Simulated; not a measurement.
**Magnetic state of Rb2CrCl4 from several starts**

Does Rb2CrCl4 prefer parallel or opposed moments?

Calculated with an electronic-structure code; PBEsol with U = 3.5 eV on Cr d; plane-wave spin-polarised DFT, collinear, default PAW files, self-consistent single point.

## 1. The structure

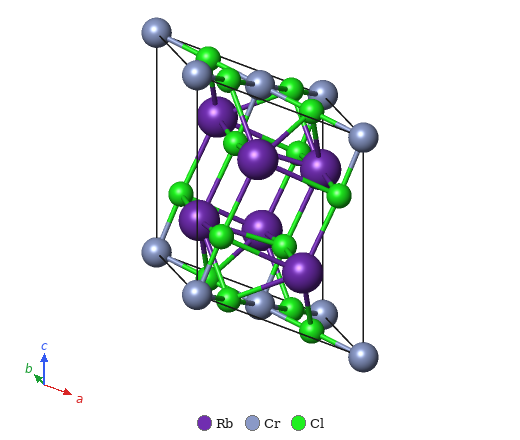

The starting structure, seen slightly off an axis (rubidium purple, chromium light blue, chlorine green). This picture shows the conventional cell, with its axes. Some periodic images of atoms are drawn too.

Structure file:

```cif
data_structure
_symmetry_space_group_name_H-M 'C2/m'
_symmetry_Int_Tables_number 12
_cell_length_a 7.1174
_cell_length_b 7.1165
_cell_length_c 8.6751
_cell_angle_alpha 90.000
_cell_angle_beta 113.243
_cell_angle_gamma 90.000
_cell_volume 403.74
loop_
_atom_site_label
_atom_site_type_symbol
_atom_site_symmetry_multiplicity
_atom_site_Wyckoff_symbol
_atom_site_fract_x
_atom_site_fract_y
_atom_site_fract_z
_atom_site_occupancy
Rb1 Rb 4 i 0.36511 0.00000 0.71981 1
Cr1 Cr 2 a 0.00000 0.00000 0.00000 1
Cl1 Cl 4 e 0.25000 0.75000 0.00000 1
Cl2 Cl 4 i 0.14624 0.00000 0.30662 1
```

## 2. Run 1 (ferro +)

The first start has every moment pointing the same way.

input.yaml reads:

```yaml
crystal:
  lattice:
    - [3.558705944, -3.5582509, 0.0]
    - [3.558705944, 3.5582509, 0.0]
    - [-3.4234765425, 0.0, 7.971010517]
  atoms:
    - { symbol: Rb, position: [0.3651132, 0.3651132, 0.71980565] }
    - { symbol: Rb, position: [0.6348868, 0.6348868, 0.28019435] }
    - { symbol: Cr, position: [0.0, 0.0, 0.0], spin: 3.0 }
    - { symbol: Cl, position: [0.5, 0.0, 0.0] }
    - { symbol: Cl, position: [0.14623698, 0.14623698, 0.30661612] }
    - { symbol: Cl, position: [0.0, 0.5, 0.0] }
    - { symbol: Cl, position: [0.85376302, 0.85376302, 0.69338388] }
magnetization:
  spin_polarized: true
kpoints:
  mp_grid: { grid: [6, 6, 4] }
hamiltonian:
  xc: pbesol
  hubbard:
    sites: [{ species: Cr, l: d, u_eff: 3.5 }]
    projectors: ortho-atomic
scf:
  occupations: { method: fermi_dirac, width: 0.02 }
checkpoint:
  write: ground.run
  compress: false
  write_wavefunctions: false
  write_every: 100000
```

Launch:

```sh
$ dft run input.yaml --threads 4 --pin off --max-ram 8192MiB --backend cpu --events-out ev --progress --plain --runs-dir out
```

Numbers of over 12 decimals in the logs are rounded to 6 here.

Log:

```text
Engine: dft, aarch64-unknown-linux-gnu
Pseudopotentials: kind: paw
Pseudopotential: Rb, paw, valence charge 9, recommended cutoff 420 eV (normal), Rb.paw
Pseudopotential: Cr, paw, valence charge 14, recommended cutoff 420 eV (normal), Cr.paw
Pseudopotential: Cl, paw, valence charge 7, recommended cutoff 420 eV (normal), Cl.paw
Functional definition: PBEsol
  exchange = pbesol_x
  correlation = pbesol_c
Crystal: 7 atoms, lattice volume = 201.870 Å³
Basis set: ecut = 420 eV, 3969 PW (Γ)
Bands: 39, of which v1, the nominal top of the filled ones, is band 30 counted from 1 (29 counted from 0)
Symmetry: 4 space group operations
Space group: C2/m (ITA 12), of the structure as read, at distance tolerance 5.9e-5 Å
Magnetic group: BNS 12.58 (UNI 65), of the structure as read, at distance tolerance 5.9e-5 Å
k-points: 47 of 144
Non-local potential: Rb, projectors of the file, l = 0: 3, l = 1: 2, l = 2: 2
Non-local potential: Cr, projectors of the file, l = 0: 3, l = 1: 2, l = 2: 3, l = 3: 1
Non-local potential: Cl, projectors of the file, l = 0: 2, l = 1: 2, l = 2: 2
PAW form: soft (Blöchl's): semilocal exchange-correlation on the pseudo side does not see the compensation charge
PAW frozen core: Rb, regenerated for the run's functional, and the local potential with it (the file was generated under x = pbe(κ = 0.804, μ = 0.219515), c = pbe(β = 0.066725))
PAW frozen core: Cr, regenerated for the run's functional, and the local potential with it (the file was generated under x = pbe(κ = 0.804, μ = 0.219515), c = pbe(β = 0.066725))
PAW frozen core: Cl, regenerated for the run's functional, and the local potential with it (the file was generated under x = pbe(κ = 0.804, μ = 0.219515), c = pbe(β = 0.066725))
PAW one-centre angular grid: Rb, 110 points (default); XC on 64 Gauss nodes
PAW one-centre angular grid: Cr, 590 points (default); XC on 64 Gauss nodes
PAW one-centre angular grid: Cl, 110 points (default); XC on 64 Gauss nodes
Initial density: superposition of atomic densities (chi_scale 0.1, normalization cell, long waves kept (reshape's long-wave potential 0.09 eV rms))
Starting moments: Σ|m| = 3 μB on 1 of 7 sites
Initial wavefunctions: pseudopotential atomic-orbital guess
Functional: x = pbesol(κ = 0.804, μ = 0.123457), c = pbesol(β = 0.046)
SCF iter   1: F=—  HF=-14037.107957 eV  |F-HF|=—  |Δ(HF+E_count)|=         —  Δρ=3.85e-2 (↑3.85e-2 ↓2.18e-2)  dr2=6.59e0  dr2_m=8.12e-1  M=4.000 μB ∫|m|=4.351 μB  β_m=1.00  ethr=3.10e-3  ⟨swp⟩=9.1  Hψ=17569  notcnv=0
preconditioner: auto → Resta (q_TF=auto, 2.229 Å⁻¹)  ε∞=3.6  [insulator: Δε(μ)=0.356 eV  Ē_g=11.200 eV  σ=0.020 eV  W_gap=1.00  n_scr=32 (ndim 8)  ℏωp=18.1 eV  f_vac=0.037  D(μ)=0.00/eV (n_scr^D=0)  ε∞_Penn≈3.6]
spin=Collinear: Resta preconditioning applied to the charge; magnetization (m = ρ↑ − ρ↓) channel mixes plain (no charge-response kernel on spin).
SCF iter   2: F=—  HF=-14035.996704 eV  |F-HF|=—  |Δ(HF+E_count)|=    1.11e0  Δρ=1.17e-2 (↑1.17e-2 ↓1.13e-2)  dr2=2.07e0  dr2_m=1.56e-2  M=4.000 μB ∫|m|=4.387 μB  β_m=0.30  ethr=3.10e-3  ⟨swp⟩=3.1  Hψ=7625  notcnv=0  defer=273
SCF iter   3: F=—  HF=-14035.639180 eV  |F-HF|=—  |Δ(HF+E_count)|=   3.58e-1  Δρ=6.21e-3 (↑6.21e-3 ↓4.98e-3)  dr2=5.12e-1  dr2_m=1.26e-2  M=4.000 μB ∫|m|=4.365 μB  β_m=0.30  ethr=3.10e-3  ⟨swp⟩=3.5  Hψ=6663  notcnv=0  defer=264
SCF iter   4: F=—  HF=-14035.614978 eV  |F-HF|=—  |Δ(HF+E_count)|=   2.42e-2  Δρ=3.34e-3 (↑3.25e-3 ↓3.34e-3)  dr2=9.09e-2  dr2_m=3.78e-3  M=4.000 μB ∫|m|=4.378 μB  β_m=1.00  ethr=8.54e-4  ⟨swp⟩=4.2  Hψ=7412  notcnv=0  defer=263
SCF iter   5: F=—  HF=-14035.689293 eV  |F-HF|=—  |Δ(HF+E_count)|=   7.43e-2  Δρ=1.22e-3 (↑1.22e-3 ↓1.05e-3)  dr2=9.24e-3  dr2_m=1.90e-4  M=4.000 μB ∫|m|=4.406 μB  β_m=1.00  ethr=1.51e-4  ⟨swp⟩=3.8  Hψ=7294  notcnv=0  defer=261
SCF iter   6: F=—  HF=-14035.725151 eV  |F-HF|=—  |Δ(HF+E_count)|=   3.59e-2  Δρ=7.13e-4 (↑7.13e-4 ↓6.01e-4)  dr2=2.89e-3  dr2_m=7.81e-5  M=4.000 μB ∫|m|=4.404 μB  β_m=0.30  ethr=1.54e-5  ⟨swp⟩=3.3  Hψ=5772  notcnv=0  defer=272
SCF iter   7: F=—  HF=-14035.745989 eV  |F-HF|=—  |Δ(HF+E_count)|=   2.08e-2  Δρ=3.99e-4 (↑3.99e-4 ↓2.31e-4)  dr2=3.61e-4  dr2_m=9.62e-5  M=4.000 μB ∫|m|=4.402 μB  β_m=1.00  ethr=4.81e-6  ⟨swp⟩=2.9  Hψ=6747  notcnv=0  defer=272
SCF iter   8: F=—  HF=-14035.756264 eV  |F-HF|=—  |Δ(HF+E_count)|=   1.03e-2  Δρ=3.22e-4 (↑3.22e-4 ↓1.23e-4)  dr2=2.59e-4  dr2_m=3.27e-5  M=4.000 μB ∫|m|=4.399 μB  β_m=0.30  ethr=6.01e-7  ⟨swp⟩=2.0  Hψ=5728  notcnv=0  defer=273
SCF iter   9: F=—  HF=-14035.762031 eV  |F-HF|=—  |Δ(HF+E_count)|=   5.77e-3  Δρ=2.02e-4 (↑2.02e-4 ↓1.21e-4)  dr2=3.57e-5  dr2_m=4.01e-5  M=4.000 μB ∫|m|=4.398 μB  β_m=0.30  ethr=4.31e-7  ⟨swp⟩=2.1  Hψ=6894  notcnv=0  defer=273
Mixer restart at iter 9: flushing history
spin-set hold released at iteration 9 (settled: charge residual and site-moment steps within their bounds): the magnetisation degrees of freedom join the quasi-Newton model from the next iteration; the mixer history was flushed
[...]
SCF iter  56: F=—  HF=-14035.790464 eV  |F-HF|=—  |Δ(HF+E_count)|=   1.65e-3  Δρ=1.87e-4 (↑1.87e-4 ↓1.24e-4)  dr2=8.94e-5  dr2_m=1.96e-5  M=4.000 μB ∫|m|=4.254 μB  β_m=0.41  ethr=3.03e-6  ⟨swp⟩=2.1  Hψ=6860  notcnv=0  defer=287
SCF iter  57: F=—  HF=-14035.790399 eV  |F-HF|=—  |Δ(HF+E_count)|=   6.54e-5  Δρ=7.51e-5 (↑7.51e-5 ↓5.56e-5)  dr2=2.69e-5  dr2_m=4.26e-6  M=4.000 μB ∫|m|=4.253 μB  β_m=0.58  ethr=1.49e-7  ⟨swp⟩=2.0  Hψ=5403  notcnv=0  defer=287
SCF iter  58: F=—  HF=-14035.790396 eV  |F-HF|=—  |Δ(HF+E_count)|=   2.97e-6  Δρ=2.37e-5 (↑2.37e-5 ↓1.73e-5)  dr2=3.58e-6  dr2_m=3.44e-7  M=4.000 μB ∫|m|=4.252 μB  β_m=0.74  ethr=4.48e-8  ⟨swp⟩=2.0  Hψ=5121  notcnv=0  defer=287
SCF iter  59: F=—  HF=-14035.790396 eV  |F-HF|=—  |Δ(HF+E_count)|=   1.99e-7  Δρ=8.74e-6 (↑8.74e-6 ↓4.12e-6)  dr2=4.34e-7  dr2_m=1.55e-8  M=4.000 μB ∫|m|=4.252 μB  β_m=0.74  ethr=5.96e-9  ⟨swp⟩=2.0  Hψ=5601  notcnv=0  defer=287
SCF iter  60: F=—  HF=-14035.790396 eV  |F-HF|=—  |Δ(HF+E_count)|=   2.85e-7  Δρ=3.04e-6 (↑3.04e-6 ↓2.05e-6)  dr2=9.12e-8  dr2_m=2.09e-9  M=4.000 μB ∫|m|=4.252 μB  β_m=0.87  ethr=7.24e-10  ⟨swp⟩=2.0  Hψ=6379  notcnv=0  defer=287
SCF iter  61: F=-14035.790396 eV  HF=-14035.790396 eV  |F-HF|=2.10e-9  |Δ(HF+E_count)|=   1.06e-7  Δρ=1.21e-6 (↑1.21e-6 ↓5.72e-7)  dr2=7.41e-9  dr2_m=2.90e-10  M=4.000 μB ∫|m|=4.252 μB  ethr=1.52e-10  ⟨swp⟩=1.0  Hψ=10478  notcnv=0
SCF 1 converged in 61 iterations: F = -14035.790396 eV  dr2 = 7.41e-9
  greatest PAW one-centre occupation: 1.000 electrons in one spin orbital (limit 2), on the Cr atom at site 2 (counted from 0), in its partial waves of l = 0
Symmetry: 2 space group operations
k-points: 76 of 144
Initial density: read from a saved state, or passed on in memory by an earlier SCF of this step, an earlier step, the calling program or the single point that the run made first
Starting moments: Σ|m| = 3 μB on 1 of 7 sites; this step starts from the density that it was given
Initial wavefunctions: those read from a saved state, or passed on in memory by an earlier step or the calling program
iter 1 solved again at ethr=1.23e-11 eV; its pass at ethr=1.67e-6 eV (dr2=7.38e-9 eV) is discarded
SCF iter   1: F=—  HF=-14035.790396 eV  |F-HF|=—  |Δ(HF+E_count)|=         —  Δρ=1.20e-6 (↑1.20e-6 ↓5.73e-7)  dr2=7.38e-9  dr2_m=2.83e-10  M=4.000 μB ∫|m|=4.252 μB  ethr=1.23e-11  ⟨swp⟩=1.0  Hψ=33336  notcnv=0
preconditioner: auto → Resta (q_TF=auto, 2.229 Å⁻¹)  ε∞=3.3  [insulator: Δε(μ)=0.174 eV  Ē_g=11.839 eV  σ=0.020 eV  W_gap=0.97  n_scr=32 (ndim 8)  ℏωp=18.1 eV  f_vac=0.116  D(μ)=0.09/eV (n_scr^D=0)  ε∞_Penn≈3.3]
spin=Collinear: Resta preconditioning applied to the charge; magnetization (m = ρ↑ − ρ↓) channel mixes plain (no charge-response kernel on spin).
SCF iter   2: F=—  HF=-14035.790399 eV  |F-HF|=—  |Δ(HF+E_count)|=   3.52e-6  Δρ=4.64e-5 (↑4.64e-5 ↓2.17e-5)  dr2=1.32e-5  dr2_m=4.74e-7  M=4.000 μB ∫|m|=4.252 μB  ethr=1.67e-6  ⟨swp⟩=1.0  Hψ=19873  notcnv=0
SCF iter   3: F=-14035.790396 eV  HF=-14035.790396 eV  |F-HF|=2.91e-8  |Δ(HF+E_count)|=   3.51e-6  Δρ=2.00e-6 (↑2.00e-6 ↓1.72e-6)  dr2=3.20e-8  dr2_m=7.42e-10  M=4.000 μB ∫|m|=4.252 μB  ethr=1.67e-10  ⟨swp⟩=2.0  Hψ=15027  notcnv=0
an SCF along what the orbitals of the run's state read of its open shells (or to have them read: on a GPU, or by another smearing), with 2 of the crystal's symmetry operations given up (76 k-points in place of 47), reached no lower state that the run goes on to. This is no proof of a minimum
SCF converged after 61 iterations
Magnetization: 4.0000 μB (32.0000 up, 28.0000 down)
Absolute magnetization: 4.2491 μB (∫|ρ↑−ρ↓|, with the PAW one-centre terms)
Spin contamination: 0.0427 ħ² per cell (⟨S²⟩ above its minimum at these occupations)
Per-site moments (μB) at R_I (Å): [(0.000186964, 1.359870), (0.000186964, 1.359870), (3.490139, 1.008173), (0.0071698, 1.037942), (-0.025732, 1.008173), (0.0071698, 1.037942), (-0.025732, 1.008173)]
Free energy (F): -14035.790396 eV
Harris-Foulkes:  -14035.790396 eV  (|F-HF|=2.10e-9)
Internal energy: -14035.790195 eV  (E = F + TS)
E sigma→0 (E₀):  -14035.790296 eV
Entropy (-TS):   -0.000201 eV (-0.029 meV/atom)
Fermi energy:    5.020375 eV
--- Per-component energies (eV) ---
  E_band       = -567.685271
  E_kinetic    = 1371.025651
  E_local      = -5110.370584  (includes V_loc(G=0)·N_el)
  E_nonlocal   = 551.853217
  E_hartree    = 1934.814555
  E_xc         = -819.527423
  E_vxc        = -933.560202  (∫ρ·V_xc dr)
  E_hubbard    = 1.059826  (on-site DFT+U / exact-exchange correction)
  E_vhub       = -5.925983  (the Hubbard potential's part of the band-sum identity)
  E_paw        = -8877.681957  (= ΣΔE_a)
  E_vpaw       = -310.339728  (= ΣTr[D̂ρ^β])
  E_aug_tail   = 0.000718  (compensation charges beyond the density's cutoff)
  E_ewald      = -3087.685269
  E_core_change = 0.721069  (= ΣΔE_core)
  E_smearing   = -0.000201  (= −TS)
  E_closure    = 0.000000  (closes the sum)
  Σ components = -14035.790396   (vs F -14035.790396, Δ=0.00e0)
Occupation matrices written to <dir>
```

Elapsed: 97 s, on 4 threads of Arm Neoverse V2, shared host; peak memory 2.5 GiB; 6 min of CPU time.

Site moment by atom:

```
atom  site moment (μB)
 Rb1              0.00
 Rb2              0.00
 Cr3              3.49
 Cl4              0.01
 Cl5             -0.03
 Cl6              0.01
 Cl7             -0.03
```

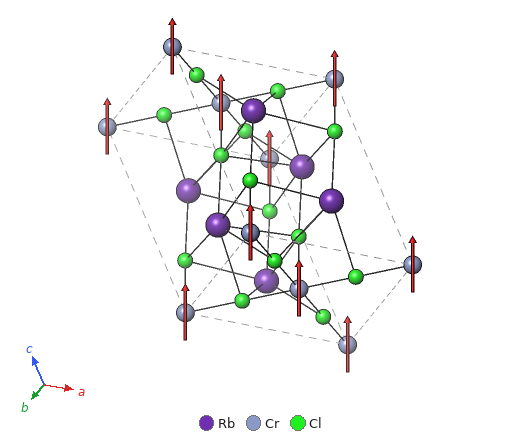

Site moment as arrows, the longest 3.49 μB. Up and down stand for the sign. Arrows give size and sign along the axis of quantisation, drawn up and down the page. Some periodic images of atoms are drawn too.

The run ends ferromagnetic, with moments up to 3.49 μB.

## 3. Start 2: antiferro q=(1/2,1/2,0) +−

Wavevectors q are in fractions of the reciprocal vectors of the first cell as typed.

Opposed moments come next; the k mesh has the same density, so that energies compare.

The shells start from the occupation matrices of the lowest run so far, in the hope that the orders share one orbital state.

The cell is doubled to 14 atoms to hold this order.

input.yaml reads:

```yaml
crystal:
  lattice:
    - [7.117411888, -7.1165018, 0.0]
    - [7.117411888, 0.0, 0.0]
    - [-3.4234765425, 0.0, 7.971010517]
  atoms:
    - { symbol: Rb, position: [0.0, 0.3651132, 0.71980565] }
    - { symbol: Rb, position: [0.5, 0.3651132, 0.71980565] }
    - { symbol: Rb, position: [0.0, 0.6348868, 0.28019435] }
    - { symbol: Rb, position: [0.5, 0.6348868, 0.28019435] }
    - { symbol: Cr, position: [0.0, 0.0, 0.0], spin: 3.0 }
    - { symbol: Cr, position: [0.5, 0.0, 0.0], spin: -3.0 }
    - { symbol: Cl, position: [0.25, 0.0, 0.0] }
    - { symbol: Cl, position: [0.75, 0.0, 0.0] }
    - { symbol: Cl, position: [0.0, 0.14623698, 0.30661612] }
    - { symbol: Cl, position: [0.5, 0.14623698, 0.30661612] }
    - { symbol: Cl, position: [0.75, 0.5, 0.0] }
    - { symbol: Cl, position: [0.25, 0.5, 0.0] }
    - { symbol: Cl, position: [0.0, 0.85376302, 0.69338388] }
    - { symbol: Cl, position: [0.5, 0.85376302, 0.69338388] }
magnetization:
  spin_polarized: true
kpoints:
  mp_grid: { grid: [3, 6, 4] }
hamiltonian:
  xc: pbesol
  hubbard:
    occupation_matrices:
      a2_more:
        matrix:
          - [0.3191, -0.0022, 0.0, 0.0001, 0.0]
          - [-0.0022, 0.9922, 0.0, 0.0, 0.0]
          - [0.0, 0.0, 0.9922, 0.0, 0.0]
          - [0.0001, 0.0, 0.0, 0.9935, 0.0]
          - [0.0, 0.0, 0.0, 0.0, 0.9494]
      a2_less:
        matrix:
          - [0.1371, 0.0003, 0.0, 0.0, 0.0]
          - [0.0003, 0.0417, 0.0, 0.0001, 0.0]
          - [0.0, 0.0, 0.0417, 0.0, 0.0]
          - [0.0, 0.0001, 0.0, 0.0349, 0.0]
          - [0.0, 0.0, 0.0, 0.0, 0.0957]
    sites:
      - { site: 4, l: d, u_eff: 3.5, starting_ns: [{ spin: up, occupation_matrix: a2_more }, { spin: down, occupation_matrix: a2_less }] }
      - { site: 5, l: d, u_eff: 3.5, starting_ns: [{ spin: up, occupation_matrix: a2_less }, { spin: down, occupation_matrix: a2_more }] }
    projectors: ortho-atomic
scf:
  occupations: { method: fermi_dirac, width: 0.02 }
  lower_state_search: "off"
checkpoint:
  write: ground.run
  compress: false
  write_wavefunctions: false
  write_every: 100000
```

Log:

```text
[...]
Crystal: 14 atoms, lattice volume = 403.740 Å³
Basis set: ecut = 420 eV, 7897 PW (Γ)
Bands: 77, of which v1, the nominal top of the filled ones, is band 60 counted from 1 (59 counted from 0)
Symmetry: 4 space group operations
[...]
k-points: 28 of 72
[...]
Starting moments: Σ|m| = 6 μB on 2 of 14 sites
Starting magnetic order: antiferromagnet; a translation exchanges its spin sublattices: spin-degenerate at every k-point
[...]
SCF iter   1: F=—  HF=-28074.660645 eV  |F-HF|=—  |Δ(HF+E_count)|=         —  Δρ=2.87e-2 (↑2.87e-2 ↓2.87e-2)  dr2=1.10e1  dr2_m=1.32e0  M=0.000 μB ∫|m|=8.007 μB  β_m=1.00  ethr=3.10e-3  ⟨swp⟩=6.6  Hψ=8802  notcnv=0  defer=148
[...]
SCF iter   6: F=—  HF=-28071.464110 eV  |F-HF|=—  |Δ(HF+E_count)|=   4.13e-2  Δρ=5.93e-4 (↑5.93e-4 ↓5.93e-4)  dr2=5.11e-3  dr2_m=5.25e-5  M=0.000 μB ∫|m|=8.203 μB  β_m=0.30  ethr=1.77e-5  ⟨swp⟩=3.2  Hψ=2856  notcnv=0  defer=308
[...]
spin-set hold released at iteration 6 (site moments contracting): the magnetisation degrees of freedom join the quasi-Newton model from the next iteration; the mixer history was flushed
SCF iter   7: F=—  HF=-28071.486893 eV  |F-HF|=—  |Δ(HF+E_count)|=   2.28e-2  Δρ=4.05e-4 (↑4.05e-4 ↓4.05e-4)  dr2=2.61e-3  dr2_m=2.47e-5  M=0.000 μB ∫|m|=8.198 μB  β_m=0.65  ethr=4.26e-6  ⟨swp⟩=2.5  Hψ=2795  notcnv=0  defer=309
[...]
SCF iter  13: F=-28071.513176 eV  HF=-28071.513176 eV  |F-HF|=3.41e-9  |Δ(HF+E_count)|=   1.67e-7  Δρ=5.45e-7 (↑5.45e-7 ↓5.45e-7)  dr2=3.71e-9  dr2_m=4.79e-10  M=0.000 μB ∫|m|=8.177 μB  ethr=7.99e-11  ⟨swp⟩=1.0  Hψ=5746  notcnv=0
SCF 1 converged in 13 iterations: F = -28071.513176 eV  dr2 = 3.71e-9
[...]
SCF converged after 13 iterations
an eigenvalue changed by more than its tolerance at an iteration that met the thresholds in force, so the SCF went on 1 time: the last check found none over its tolerance
Magnetization: 0.0000 μB (60.0000 up, 60.0000 down)
Absolute magnetization: 8.1738 μB (∫|ρ↑−ρ↓|, with the PAW one-centre terms)
[...]
Per-site moments (μB) at R_I (Å): [(-0.000686721, 1.359870), (0.000686721, 1.359870), (-0.000686721, 1.359870), (0.000686721, 1.359870), (3.436861, 1.008173), (-3.436861, 1.008173), (-8.919171436260416e-17, 1.037942), (4.590073568509793e-16, 1.037942), (-0.022471, 1.008173), (0.022471, 1.008173), (-3.5626781953317654e-17, 1.037942), (3.5638322774517905e-17, 1.037942), (-0.022471, 1.008173), (0.022471, 1.008173)]
Free energy (F): -28071.513176 eV
[...]
Internal energy: -28071.513176 eV  (E = F + TS)
E sigma→0 (E₀):  -28071.513176 eV
Fermi energy:    4.750103 eV
[...]
--- Specified on-site occupations, and those of the state reported ---
  electrons in the specified blocks: 9.1950 specified, 9.1711 found
  site 5 (l=d) ↓: largest change of an orbital's occupation 0.0657; electrons 4.2464 specified, 4.2077 found; spectral distance 0.0714
  site 4 (l=d) ↑: largest change of an orbital's occupation 0.0657; electrons 4.2464 specified, 4.2077 found; spectral distance 0.0714
[...]
Occupation matrices written to <dir>
```

Elapsed: 21 s, on 4 threads; peak memory 2.1 GiB; 79 s of CPU time.

Site moment by atom:

```
atom  site moment (μB)
 Rb1              0.00
 Rb2              0.00
 Rb3              0.00
 Rb4              0.00
 Cr5              3.44
 Cr6             -3.44
 Cl7              0.00
 Cl8              0.00
 Cl9             -0.02
Cl10              0.02
Cl11              0.00
Cl12              0.00
Cl13             -0.02
Cl14              0.02
```

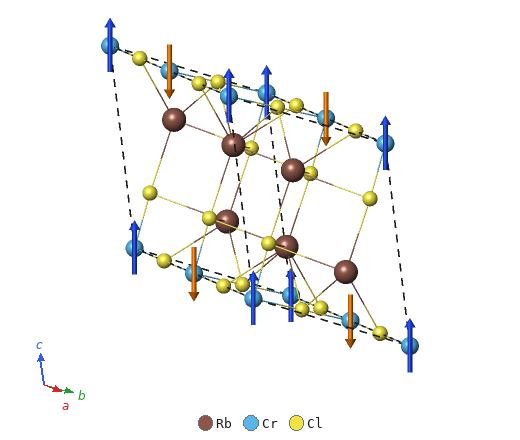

Site moment as arrows, the longest 3.44 μB. Up and down stand for the sign. Arrows give size and sign along the axis of quantisation, drawn up and down the page. The two directions have two colours. Some periodic images of atoms are drawn too.

The run ends antiferromagnetic, with moments up to 3.44 μB, 4.83 meV an atom above the first run in free energy.

(Continued in part 2 of 2.)

[Logs and program files are shortened in this print: banners, set-up blocks, solver, clock and traceback lines can be left out without a mark of their own.]

[Logs are printed without paths, hosts, clocks, repeated set-up lines and the standing remarks that a program may print on its own settings, such as how far it seeks lower states.]

[Hosts, paths, dates, database ids (printed as entryN), source tags and the programs' standing remarks are cut or masked in the printed files.]

[Where a cell is said to come from a database of computed structures, the database is the Materials Project.]
